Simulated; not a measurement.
## Charge state 0 of Si_F in MgF2 (P4_2/mnm)

Wanted: the geometry of Si_F at charge 0 in MgF2 (P4_2/mnm), and the states that it brings. We take a cell of 72 host atoms with 1 F taken out and 1 Si put in.

Method: plane-wave PAW DFT, PBEsol; relaxation and single points of a defect supercell.

**1. The structure**

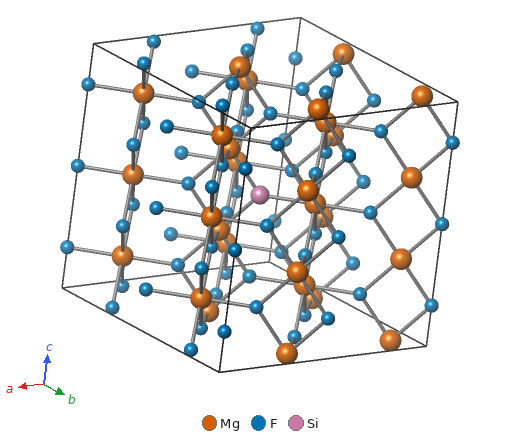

The starting structure, seen from a free direction (magnesium orange, fluorine blue, silicon pink). Bonds to atoms that aren't drawn are left out. Some periodic images of atoms are drawn too.

The cell holds 72 atoms: 24 Mg, 47 F and 1 Si. Cell: a = 9.279 Å, b = 9.279 Å, c = 9.191 Å, α = 90.0°, β = 90.0°, γ = 90.0°. It derives from MgF2 (space group P4_2/mnm). Nearest the centre at fractional (0.402, 0.598, 0.500): Si28 at 0.00 Å, Mg25 at 1.99 Å, Mg62 at 2.00 Å, Mg68 at 2.00 Å, F48 at 2.58 Å, F29 at 2.82 Å, F15 at 2.82 Å, F35 at 2.82 Å.

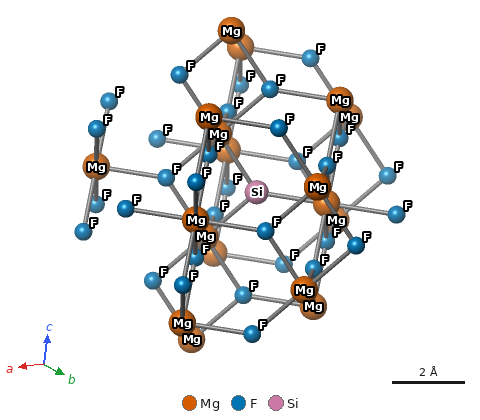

The atoms within 5 Å of the centre.

Screening for the image-charge correction: ε∞ = (2.03, 2.03, 2.06), ε0 = (5.73, 5.73, 4.84), from a response run on this crystal (DFPT, PBEsol) at that run's own cell.

The cell's shortest repeat is 9.2 Å.

The run is spin-polarised, with the moment locked to 1 μB.

**2. Relaxation, PBEsol**

Each atom starts 0.05 Å or so off its site in a random direction: a symmetric start keeps its symmetry, and would miss off-centre moves and Jahn–Teller distortions. Forces are taken at one point at (¼, ¼, ¼). The electron count is odd, so at least one spin is unpaired; this run locks the moment at 1 μB.

q0_M1.relax/input.yaml

```yaml
crystal:
  lattice:
    - [9.27873723, 0.0, 0.0]
    - [0.0, 9.27873723, 0.0]
    - [0.0, 0.0, 9.19092355]
  atoms:
    - { symbol: Mg, position: [0.25, 0.25, 0.16666667] }
    - { symbol: Mg, position: [0.0, 0.0, 0.0] }
    - { symbol: F, position: [0.34826869, 0.34826869, 0.0] }
    - { symbol: F, position: [0.40173131, 0.09826869, 0.16666667] }
    - { symbol: F, position: [0.15173131, 0.15173131, 0.0] }
    - { symbol: F, position: [0.09826869, 0.40173131, 0.16666667] }
    - { symbol: Mg, position: [0.25, 0.25, 0.5] }
    - { symbol: Mg, position: [0.0, 0.0, 0.33333333] }
    - { symbol: F, position: [0.34826869, 0.34826869, 0.33333333] }
    - { symbol: F, position: [0.40173131, 0.09826869, 0.5] }
    - { symbol: F, position: [0.15173131, 0.15173131, 0.33333333] }
    - { symbol: F, position: [0.09826869, 0.40173131, 0.5] }
    - { symbol: Mg, position: [0.25, 0.25, 0.83333333] }
    - { symbol: Mg, position: [0.0, 0.0, 0.66666667] }
    - { symbol: F, position: [0.34826869, 0.34826869, 0.66666667] }
    - { symbol: F, position: [0.40173131, 0.09826869, 0.83333333] }
    - { symbol: F, position: [0.15173131, 0.15173131, 0.66666667] }
    - { symbol: F, position: [0.09826869, 0.40173131, 0.83333333] }
    - { symbol: Mg, position: [0.25, 0.75, 0.16666667] }
    - { symbol: Mg, position: [0.0, 0.5, 0.0] }
    - { symbol: F, position: [0.34826869, 0.84826869, 0.0] }
    - { symbol: F, position: [0.40173131, 0.59826869, 0.16666667] }
    - { symbol: F, position: [0.15173131, 0.65173131, 0.0] }
    - { symbol: F, position: [0.09826869, 0.90173131, 0.16666667] }
    - { symbol: Mg, position: [0.25, 0.75, 0.5] }
    - { symbol: Mg, position: [0.0, 0.5, 0.33333333] }
    - { symbol: F, position: [0.34826869, 0.84826869, 0.33333333] }
    - { symbol: Si, position: [0.40173131, 0.59826869, 0.5] }
    - { symbol: F, position: [0.15173131, 0.65173131, 0.33333333] }
    - { symbol: F, position: [0.09826869, 0.90173131, 0.5] }
    - { symbol: Mg, position: [0.25, 0.75, 0.83333333] }
    - { symbol: Mg, position: [0.0, 0.5, 0.66666667] }
    - { symbol: F, position: [0.34826869, 0.84826869, 0.66666667] }
    - { symbol: F, position: [0.40173131, 0.59826869, 0.83333333] }
    - { symbol: F, position: [0.15173131, 0.65173131, 0.66666667] }
    - { symbol: F, position: [0.09826869, 0.90173131, 0.83333333] }
    - { symbol: Mg, position: [0.75, 0.25, 0.16666667] }
    - { symbol: Mg, position: [0.5, 0.0, 0.0] }
    - { symbol: F, position: [0.84826869, 0.34826869, 0.0] }
    - { symbol: F, position: [0.90173131, 0.09826869, 0.16666667] }
    - { symbol: F, position: [0.65173131, 0.15173131, 0.0] }
    - { symbol: F, position: [0.59826869, 0.40173131, 0.16666667] }
    - { symbol: Mg, position: [0.75, 0.25, 0.5] }
    - { symbol: Mg, position: [0.5, 0.0, 0.33333333] }
    - { symbol: F, position: [0.84826869, 0.34826869, 0.33333333] }
    - { symbol: F, position: [0.90173131, 0.09826869, 0.5] }
    - { symbol: F, position: [0.65173131, 0.15173131, 0.33333333] }
    - { symbol: F, position: [0.59826869, 0.40173131, 0.5] }
    - { symbol: Mg, position: [0.75, 0.25, 0.83333333] }
    - { symbol: Mg, position: [0.5, 0.0, 0.66666667] }
    - { symbol: F, position: [0.84826869, 0.34826869, 0.66666667] }
    - { symbol: F, position: [0.90173131, 0.09826869, 0.83333333] }
    - { symbol: F, position: [0.65173131, 0.15173131, 0.66666667] }
    - { symbol: F, position: [0.59826869, 0.40173131, 0.83333333] }
    - { symbol: Mg, position: [0.75, 0.75, 0.16666667] }
    - { symbol: Mg, position: [0.5, 0.5, 0.0] }
    - { symbol: F, position: [0.84826869, 0.84826869, 0.0] }
    - { symbol: F, position: [0.90173131, 0.59826869, 0.16666667] }
    - { symbol: F, position: [0.65173131, 0.65173131, 0.0] }
    - { symbol: F, position: [0.59826869, 0.90173131, 0.16666667] }
    - { symbol: Mg, position: [0.75, 0.75, 0.5] }
    - { symbol: Mg, position: [0.5, 0.5, 0.33333333] }
    - { symbol: F, position: [0.84826869, 0.84826869, 0.33333333] }
    - { symbol: F, position: [0.90173131, 0.59826869, 0.5] }
    - { symbol: F, position: [0.65173131, 0.65173131, 0.33333333] }
    - { symbol: F, position: [0.59826869, 0.90173131, 0.5] }
    - { symbol: Mg, position: [0.75, 0.75, 0.83333333] }
    - { symbol: Mg, position: [0.5, 0.5, 0.66666667] }
    - { symbol: F, position: [0.84826869, 0.84826869, 0.66666667] }
    - { symbol: F, position: [0.90173131, 0.59826869, 0.83333333] }
    - { symbol: F, position: [0.65173131, 0.65173131, 0.66666667] }
    - { symbol: F, position: [0.59826869, 0.90173131, 0.83333333] }
  host:
    repeats: [2, 2, 3]
    atoms:
      - { symbol: Mg, position: [0.5, 0.5, 0.5] }
      - { symbol: Mg, position: [0.0, 0.0, 0.0] }
      - { symbol: F, position: [0.69653738, 0.69653738, 0.0] }
      - { symbol: F, position: [0.80346262, 0.19653738, 0.5] }
      - { symbol: F, position: [0.30346262, 0.30346262, 0.0] }
      - { symbol: F, position: [0.19653738, 0.80346262, 0.5] }
basis:
  ecutwfc: 420
  xc_grid: 2
hamiltonian:
  xc: pbesol
  pseudopotentials: { kind: paw, paw: { folder: soft_1 }, xc_functional: pbe }
kpoints:
  mp_grid: { grid: [1, 1, 1], shift: [0.25, 0.25, 0.25] }
magnetization:
  spin_polarized: true
  initial_magnetization: 1
  spin_locking: { lock_magnetization: hard }
scf:
  occupations: { method: fixed }
  max_iter: 100
output:
  forces: true
  charged_corrections:
    epsilon: [2.03, 2.03, 2.06]
    static_epsilon: [5.73, 5.73, 4.84]
    defect_position: [0.401731, 0.598269, 0.5]
relax:
  f_tol: 0.02
  max_steps: 80
  random_displacement: { amplitude: 0.05, seed: 7577 }
checkpoint:
  write: "../q0_M1.relax.run"
  compress: false
  write_wavefunctions: true
  write_every: 100000
```

Started as:

```console
dft run input.yaml --threads 4 --pin off --max-ram 15073MiB --backend cpu --events-out ev --progress --plain --runs-dir out
```

Numbers of over 12 decimals in the logs are rounded to 6 here.

Log:

```text
[... repeated set-up lines and file paths are left out, and long positions are rounded to six places ...]
Engine: dft, x86_64-unknown-linux-gnu
Pseudopotentials: kind: paw
Pseudopotential: Mg, paw, valence charge 10, recommended cutoff 420 eV (normal), soft_1/Mg.paw
Pseudopotential: F, paw, valence charge 7, recommended cutoff 420 eV (normal), soft_1/F.paw
Pseudopotential: Si, paw, valence charge 4, recommended cutoff 420 eV (normal), soft_1/Si.paw
Functional definition: PBEsol
  exchange = pbesol_x
  correlation = pbesol_c
Crystal: 72 atoms, lattice volume = 791.292 Å³
Basis set: ecut = 420 eV, 15483 PW (Γ), exchange–correlation on 128×128×128 points (8 copies of the dense FFT grid, shifted against one another)
Bands: 359, of which v1, the nominal top of the filled ones, is band 287 counted from 1 (286 counted from 0)
Symmetry: 1 space group operations
k-points: 1
Non-local potential: Mg, projectors of the file, l = 0: 3, l = 1: 2, l = 2: 1
Non-local potential: F, projectors of the file, l = 0: 2, l = 1: 2, l = 2: 1
Non-local potential: Si, projectors of the file, l = 0: 2, l = 1: 2, l = 2: 1
PAW form: soft (Blöchl's): semilocal exchange-correlation on the pseudo side does not see the compensation charge
PAW frozen core: Mg, regenerated for the run's functional, and the local potential with it (the file was generated under x = pbe(κ = 0.804, μ = 0.219515), c = pbe(β = 0.066725))
PAW frozen core: F, regenerated for the run's functional, and the local potential with it (the file was generated under x = pbe(κ = 0.804, μ = 0.219515), c = pbe(β = 0.066725))
PAW frozen core: Si, regenerated for the run's functional, and the local potential with it (the file was generated under x = pbe(κ = 0.804, μ = 0.219515), c = pbe(β = 0.066725))
PAW one-centre angular grid: Mg, 110 points (default); XC on 64 Gauss nodes
PAW one-centre angular grid: F, 110 points (default); XC on 64 Gauss nodes
PAW one-centre angular grid: Si, 110 points (default); XC on 64 Gauss nodes
Initial density: superposition of atomic densities (chi_scale 0.1, normalization cell, long waves kept (reshape's long-wave potential 0.67 eV rms))
Starting moments: Σ|m| = 1 μB on 72 of 72 sites
Initial wavefunctions: pseudopotential atomic-orbital guess
Functional: x = pbesol(κ = 0.804, μ = 0.123457), c = pbesol(β = 0.046)
SCF iter   1: F=—  HF=-84273.665932 eV  |F-HF|=—  |Δ(HF+E_count)|=         —  Δρ=6.74e-2 (↑6.52e-2 ↓6.74e-2)  dr2=1.58e2  dr2_m=1.19e-1  M=1.000 μB ∫|m|=1.049 μB  β_m=0.30  ethr=3.10e-3  ⟨swp⟩=7.0  Hψ=2150  notcnv=0  defer=138
preconditioner: auto → Resta (q_TF=auto, 2.585 Å⁻¹)  ε∞=3.1  [insulator: Δε(μ)=0.050 eV  Ē_g=17.704 eV  n_scr=250 (ndim 8)  ℏωp=25.8 eV  f_vac=0.002  ε∞_Penn≈3.1]
spin=Collinear: Resta preconditioning applied to the charge; magnetization (m = ρ↑ − ρ↓) channel mixes plain (no charge-response kernel on spin).
SCF iter   2: F=—  HF=-84246.893984 eV  |F-HF|=—  |Δ(HF+E_count)|=    2.68e1  Δρ=3.60e-2 (↑3.52e-2 ↓3.60e-2)  dr2=3.45e1  dr2_m=1.65e-1  M=1.000 μB ∫|m|=1.082 μB  β_m=0.39  ethr=3.10e-3  ⟨swp⟩=3.0  Hψ=1305  notcnv=0  defer=141
SCF iter   3: F=—  HF=-84239.106198 eV  |F-HF|=—  |Δ(HF+E_count)|=    7.79e0  Δρ=1.78e-2 (↑1.76e-2 ↓1.78e-2)  dr2=1.03e1  dr2_m=4.87e-2  M=1.000 μB ∫|m|=1.071 μB  β_m=0.51  ethr=3.10e-3  ⟨swp⟩=2.5  Hψ=1300  notcnv=0  defer=137
SCF iter   4: F=—  HF=-84236.660084 eV  |F-HF|=—  |Δ(HF+E_count)|=    2.45e0  Δρ=5.10e-3 (↑5.10e-3 ↓5.08e-3)  dr2=1.18e0  dr2_m=3.37e-3  M=1.000 μB ∫|m|=1.071 μB  β_m=0.57  ethr=1.80e-3  ⟨swp⟩=2.5  Hψ=1192  notcnv=0  defer=138
SCF iter   5: F=—  HF=-84236.406330 eV  |F-HF|=—  |Δ(HF+E_count)|=   2.54e-1  Δρ=2.24e-3 (↑2.05e-3 ↓2.24e-3)  dr2=1.20e-1  dr2_m=1.32e-3  M=1.000 μB ∫|m|=1.074 μB  β_m=0.70  ethr=2.06e-4  ⟨swp⟩=2.5  Hψ=1299  notcnv=0  defer=141
SCF iter   6: F=—  HF=-84236.420766 eV  |F-HF|=—  |Δ(HF+E_count)|=   1.44e-2  Δρ=9.99e-4 (↑9.99e-4 ↓7.29e-4)  dr2=1.85e-2  dr2_m=1.16e-3  M=1.000 μB ∫|m|=1.092 μB  β_m=0.77  ethr=2.10e-5  ⟨swp⟩=2.5  Hψ=1254  notcnv=0  defer=141
SCF iter   7: F=—  HF=-84236.432764 eV  |F-HF|=—  |Δ(HF+E_count)|=   1.20e-2  Δρ=1.73e-3 (↑6.47e-4 ↓1.73e-3)  dr2=1.76e-2  dr2_m=8.61e-3  M=1.000 μB ∫|m|=1.222 μB  β_m=0.73  ethr=3.23e-6  ⟨swp⟩=2.5  Hψ=1229  notcnv=0  defer=141
SCF iter   8: F=—  HF=-84236.460964 eV  |F-HF|=—  |Δ(HF+E_count)|=   2.82e-2  Δρ=2.75e-3 (↑2.75e-3 ↓2.01e-3)  dr2=3.52e-2  dr2_m=3.56e-2  M=1.000 μB ∫|m|=1.502 μB  β_m=0.71  ethr=3.08e-6  ⟨swp⟩=3.0  Hψ=1022  notcnv=0  defer=141  recentre
SCF iter   9: F=—  HF=-84236.467236 eV  |F-HF|=—  |Δ(HF+E_count)|=   6.27e-3  Δρ=2.84e-3 (↑2.84e-3 ↓2.11e-3)  dr2=4.06e-2  dr2_m=3.79e-2  M=1.000 μB ∫|m|=1.534 μB  β_m=0.67  ethr=3.08e-6  ⟨swp⟩=2.0  Hψ=874  notcnv=0  defer=137
SCF iter  10: F=—  HF=-84236.518531 eV  |F-HF|=—  |Δ(HF+E_count)|=   5.13e-2  Δρ=2.49e-3 (↑2.49e-3 ↓1.70e-3)  dr2=2.67e-2  dr2_m=2.76e-2  M=1.000 μB ∫|m|=1.659 μB  β_m=0.45  ethr=3.08e-6  ⟨swp⟩=3.0  Hψ=1406  notcnv=0  defer=141
SCF iter  11: F=—  HF=-84236.555320 eV  |F-HF|=—  |Δ(HF+E_count)|=   3.68e-2  Δρ=1.58e-3 (↑1.58e-3 ↓1.02e-3)  dr2=4.50e-3  dr2_m=1.20e-2  M=1.000 μB ∫|m|=1.706 μB  β_m=0.78  ethr=3.08e-6  ⟨swp⟩=3.0  Hψ=1447  notcnv=0  defer=141
[...]
relax step  25: F+E_penalty+E_count = -84242.79059731 eV  Δ(F+E_penalty+E_count) = -5.916e-2 eV  max|allowed force component| = 2.652e-1 eV/Å  Δτ_max = 0.1950 Å  (11 SCF iters, dr2 threshold 6.08e-6 eV, accepted)
relax step  26: F+E_penalty+E_count = -84242.88809170 eV  Δ(F+E_penalty+E_count) = -9.749e-2 eV  max|allowed force component| = 2.591e-1 eV/Å  Δτ_max = 0.2000 Å  (9 SCF iters, dr2 threshold 3.07e-5 eV, accepted)
relax step  27: F+E_penalty+E_count = -84242.95078319 eV  Δ(F+E_penalty+E_count) = -6.269e-2 eV  max|allowed force component| = 2.927e-1 eV/Å  Δτ_max = 0.1943 Å  (7 SCF iters, dr2 threshold 6.40e-5 eV, accepted)
relax step  28: F+E_penalty+E_count = -84242.99346459 eV  Δ(F+E_penalty+E_count) = -4.268e-2 eV  max|allowed force component| = 2.735e-1 eV/Å  Δτ_max = 0.0999 Å  (6 SCF iters, dr2 threshold 8.17e-5 eV, accepted)
relax step  29: F+E_penalty+E_count = -84243.03063560 eV  Δ(F+E_penalty+E_count) = -3.717e-2 eV  max|allowed force component| = 2.010e-1 eV/Å  Δτ_max = 0.1131 Å  (6 SCF iters, dr2 threshold 6.54e-5 eV, accepted)
relax step  30: F+E_penalty+E_count = -84243.04697447 eV  Δ(F+E_penalty+E_count) = -1.634e-2 eV  max|allowed force component| = 1.820e-1 eV/Å  Δτ_max = 0.1034 Å  (6 SCF iters, dr2 threshold 2.18e-5 eV, accepted)
relax step  31: F+E_penalty+E_count = -84242.99661350 eV  Δ(F+E_penalty+E_count) = +5.036e-2 eV  max|allowed force component| = 6.757e-1 eV/Å  Δτ_max = 0.1626 Å  (8 SCF iters, dr2 threshold 1.79e-5 eV, rejected (line search))
relax step  32: F+E_penalty+E_count = -84243.05965603 eV  Δ(F+E_penalty+E_count) = -1.268e-2 eV  max|allowed force component| = 1.439e-1 eV/Å  Δτ_max = 0.0716 Å  (9 SCF iters, accepted)
relax step  33: F+E_penalty+E_count = -84243.06522315 eV  Δ(F+E_penalty+E_count) = -5.567e-3 eV  max|allowed force component| = 1.792e-2 eV/Å  Δτ_max = 0.0271 Å  (5 SCF iters, dr2 threshold 1.29e-5 eV, accepted)
[...]
relax step  34: F+E_penalty+E_count = -84243.06522338 eV  Δ(F+E_penalty+E_count) = -2.279e-7 eV  max|allowed force component| = 1.791e-2 eV/Å  Δτ_max = 0.0000 Å  (4 SCF iters, accepted)
NSCF: frozen V_eff on 1 k-points
the band table was solved once a step of the walk had ended and its energy, with any forces and stress, was formed, with the checks that follow a solve (2964 applications of the Hamiltonian). They found nothing against the state; [...]
SCF converged after 4 iterations
Magnetization: 1.0000 μB (287.0000 up, 286.0000 down)
Absolute magnetization: 1.0693 μB (∫|ρ↑−ρ↓|, with the PAW one-centre terms)
Spin contamination: 0.0045 ħ² per cell (⟨S²⟩ above its minimum at these occupations)
Per-site moments (μB) at R_I (Å): [(0.000117668, 0.815471), (2.1091646018009146e-5, 0.807747), (0.000221708, 0.820654), [... 69 left out ...]
Free energy (F): -84243.065223 eV
Harris-Foulkes:  -84243.065223 eV  (|F-HF|=2.69e-9)
Internal energy: -84243.065223 eV  (E = F + TS)
E sigma→0 (E₀):  -84243.065223 eV
Fermi energy:    7.616031 (↑ 7.616031, ↓ 7.304876) eV
--- Per-component energies (eV) ---
  E_band       = -9767.642773
  E_kinetic    = 11101.918062
  E_local      = -66749.223459  (includes V_loc(G=0)·N_el)
  E_nonlocal   = 8826.132158
  E_hartree    = 23503.922373
  E_xc         = -4291.043927
  E_vxc        = -5518.425669  (∫ρ·V_xc dr)
  E_paw        = -16772.154967  (= ΣΔE_a)
  E_vpaw       = -4435.917058  (= ΣTr[D̂ρ^β])
  E_aug_tail   = 0.028463  (compensation charges beyond the density's cutoff)
  E_ewald      = -39866.082986
  E_core_change = 3.439062  (= ΣΔE_core)
  E_smearing   = -0.000000  (= −TS)
  E_closure    = 0.000000  (closes the sum)
  Σ components = -84243.065223   (vs F -84243.065223, Δ=0.00e0)
--- Forces (eV/Å), atoms counted from 1 ---
  atom   1  Mg     0.00694080     0.00114496     0.00377652
  atom   2  Mg    -0.00220410     0.00257554     0.00466364
  [... 12 atoms left out ...]
  atom  15  F     -0.00355451    -0.00548942     0.00925036
  [... 9 atoms left out ...]
  atom  25  Mg     0.00897044    -0.01790837     0.00067131
  [... 2 atoms left out ...]
  atom  28  Si     0.00835168    -0.00115450    -0.00255882
  atom  29  F     -0.00869579    -0.00056012    -0.00004301
  [... 3 atoms left out ...]
  atom  33  F     -0.00541284     0.00054441     0.00896503
  [... 1 atom left out ...]
  atom  35  F      0.00494282    -0.00526636    -0.00534996
  [... 12 atoms left out ...]
  atom  48  F      0.00579704    -0.00261892     0.00196610
  [... 13 atoms left out ...]
  atom  62  Mg    -0.00151069     0.00923518     0.00154047
  [... 5 atoms left out ...]
  atom  68  Mg    -0.00673054    -0.00020380     0.00706834
  [... 2 atoms left out ...]
  atom  71  F      0.00587798     0.00239387     0.00373019
  [... 1 atom left out ...]
  max |Σ_I F_I| component: 5.29e-5 eV/Å
--- Band table (eV) ---
  k-point 0 ↑: bands = ["-68.3475", "-68.3303", "-68.3160", "-68.1747", [... 351 left out ...] "17.8699", "17.9152", "17.9771", "18.0092"]
  k-point 0 ↓: bands = ["-68.3474", "-68.3302", "-68.3160", "-68.1745", [... 351 left out ...] "17.8882", "17.9348", "17.9932", "18.0253"]
--- Relaxed structure (34 steps of the walk, 33 accepted, 0 SCFs on fresh bases) ---
  F+E_penalty+E_count = -84243.06522338 eV   max|allowed force component| = 1.791e-2 eV/Å
  atoms:
    - { symbol: Mg, position: [0.248287, 0.240558, 0.164426] }
    - { symbol: Mg, position: [-0.000867, -0.007511, -0.001644] }
    [... 12 atoms left out ...]
    - { symbol: F, position: [0.354366, 0.331370, 0.669671] }
    [... 9 atoms left out ...]
    - { symbol: Mg, position: [0.280597, 0.891807, 0.496293] }
    [... 2 atoms left out ...]
    - { symbol: Si, position: [0.326595, 0.633791, 0.518128] }
    - { symbol: F, position: [0.128466, 0.652218, 0.303353] }
    [... 3 atoms left out ...]
    - { symbol: F, position: [0.337321, 0.896613, 0.702396] }
    [... 1 atom left out ...]
    - { symbol: F, position: [0.176356, 0.618108, 0.665481] }
    [... 12 atoms left out ...]
    - { symbol: F, position: [0.603081, 0.395766, 0.500570] }
    [... 13 atoms left out ...]
    - { symbol: Mg, position: [0.496441, 0.485621, 0.334555] }
    [... 5 atoms left out ...]
    - { symbol: Mg, position: [0.507814, 0.487665, 0.673472] }
    [... 2 atoms left out ...]
    - { symbol: F, position: [0.658999, 0.642321, 0.670892] }
    [... 1 atom left out ...]
```

It took 24 min on 4 threads of Intel Xeon Platinum 8259CL at 2.50GHz (Skylake/Cascade Lake), shared host; peak memory 3.2 GiB.

(Part 1 of 2 ends here.)

[Logs are printed without paths, hosts, clocks, repeated set-up lines and the standing remarks that a program may print on its own settings, such as how far it seeks lower states.]

[Hosts, paths, dates, database ids (printed as entryN), source tags and the programs' standing remarks are cut or masked in the printed files.]

[A defect's name tells the site on which it was built; relaxed atoms can leave that site.]

[For some hosts the program warned that the k-mesh of the response run may be too coarse for force constants and the static dielectric constant; such warnings are not shown here.]
